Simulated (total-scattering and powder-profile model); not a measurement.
# Preferred orientation in the powder pattern of ZnSeO₄

ZnSeO₄, orthorhombic, space group Pmn2₁ (No. 31), a = 6.173 Å, b = 4.923 Å and c = 4.870 Å (computed by DFT). The lines were simulated for X-rays of 0.8266 Å, once for crystallites that point in all directions alike and once for a sample with a preferred orientation. Lines that stand closer than their width are drawn as one, and each pattern is scaled to its own strongest.

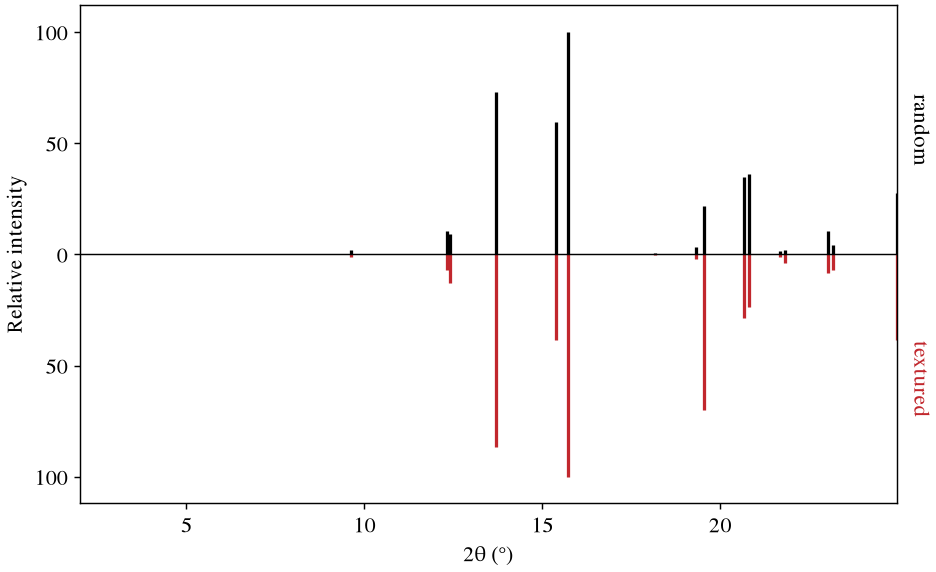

The clearest sign is the peak at 19.5°, (002): 22 % of the strongest in the random powder, 70 % in the textured one. The texture follows the March–Dollase function with parameter 0.7, under 1: crystallites lie mostly with (001) planes parallel to the sample's surface, as plates do, and reflections of planes near to them gain. Positions don't change, so such a pattern still fits the lattice but not the intensities that the structure alone would give. The run says nothing on whether this crystal structure is the stable one.
